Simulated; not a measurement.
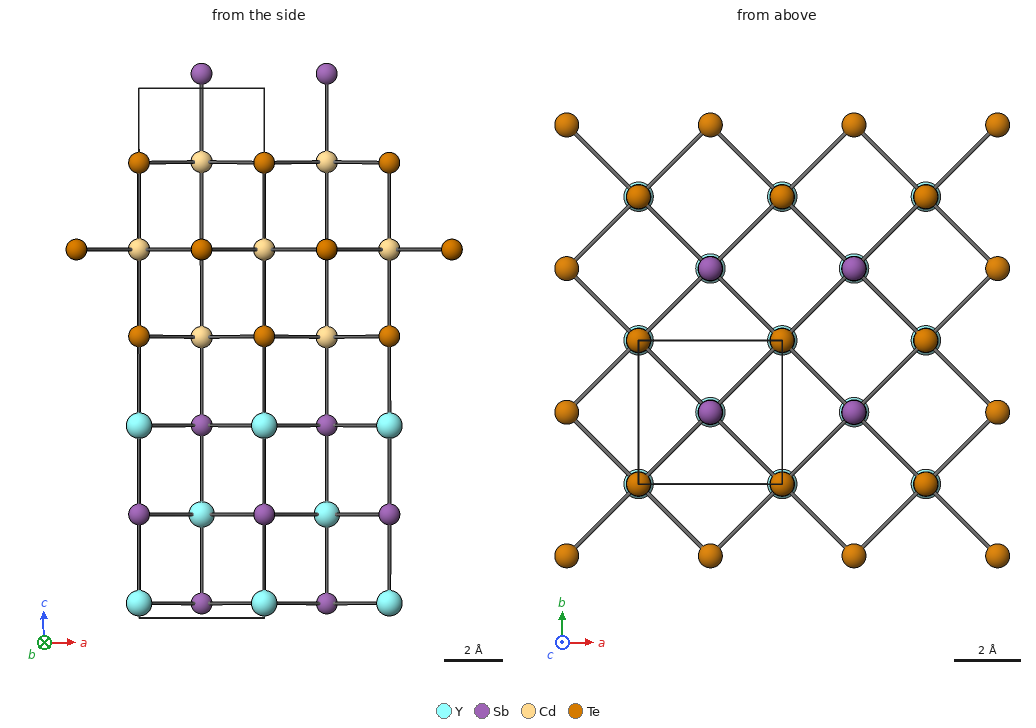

A ball-and-stick picture of a periodic stack of two materials, seen from the side and from above; the box is the simulation cell in a reduced setting, and 2×2 cells are drawn in the plane (a layer on the cell's face shows at both ends).

> State the materials and surface orientations.

YSb (1 0 0) (Fm-3m, 6 atoms) and CdTe (1 0 0) (Fm-3m, 6 atoms).

> Give the in-plane cell and the period of the stack.

The in-plane vectors are 4.39 and 4.39 Å long, those of YSb, to which CdTe is strained; the stack repeats after 18.6 Å.

The atoms and the stacking vector were relaxed with DFT PBE, scalar-relativistic, plane waves, PAW, the in-plane cell held. The two parents, named as they started, are listed structures, not always the stable forms, and thin layers can change their stacking on relaxation.

Time and hardware: the PBE cell relaxation behind this (12 atoms in its input) took 9.2 min (wall time) on one thread (processor not recorded). The program was a development build.
